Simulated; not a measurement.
# ZnO: band gap against volume

Zincite (ZnO) in the hexagonal space group P6₃mc, a = 3.282 Å and c = 5.278 Å. The volume was set and the cell shape and atoms relaxed; bands by Quantum ESPRESSO with PBE. The gap is that between the band edges, searched over the whole zone.

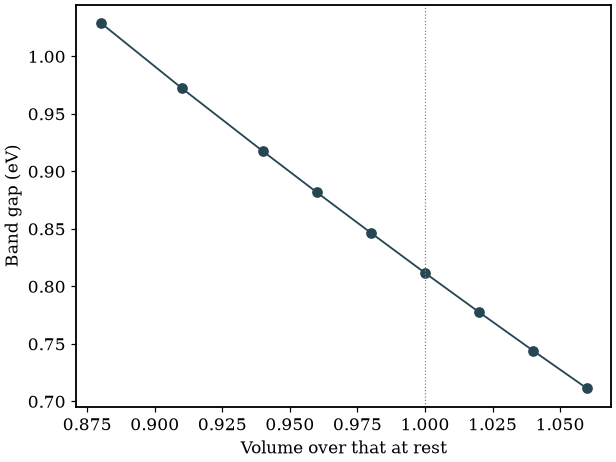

Around the cell at rest the gap narrows as the crystal expands: dE_g/d(ln V) is −1.7 eV, or 13 meV/GPa. The gap is direct, at Γ, at every volume shown. Gaps from PBE tend to fall short of measured ones.

Unless a measurement is named, the values are calculated.

Measured cost of this study's runs, whether or not they are used above (Quantum ESPRESSO's pw.x, PBE, ZnO, 4 atoms, cutoff 84 Ry), all on 4 MPI ranks of Arm Neoverse V1, shared host:

| run | k-mesh | dense mesh | runs | wall time |
| --- | --- | --- | --- | --- |
| SCF | 6×6×4 | – | 1 | 12 s |
| cell relaxation | 9×9×4 | – | 10 | 46 s to 2.3 min each |
| SCF | 9×9×4 | – | 1 | 26 s |
| states at fixed density | 18×18×8 | 18×18×8 | 9 | 44 to 52 s each |
| bands at fixed density | – | – | 18 | 19 to 37 s each |

Each time is that of one step. Some steps read the files of earlier runs, which need not all be listed here.

[This study's Quantum ESPRESSO runs used version 7.5.]
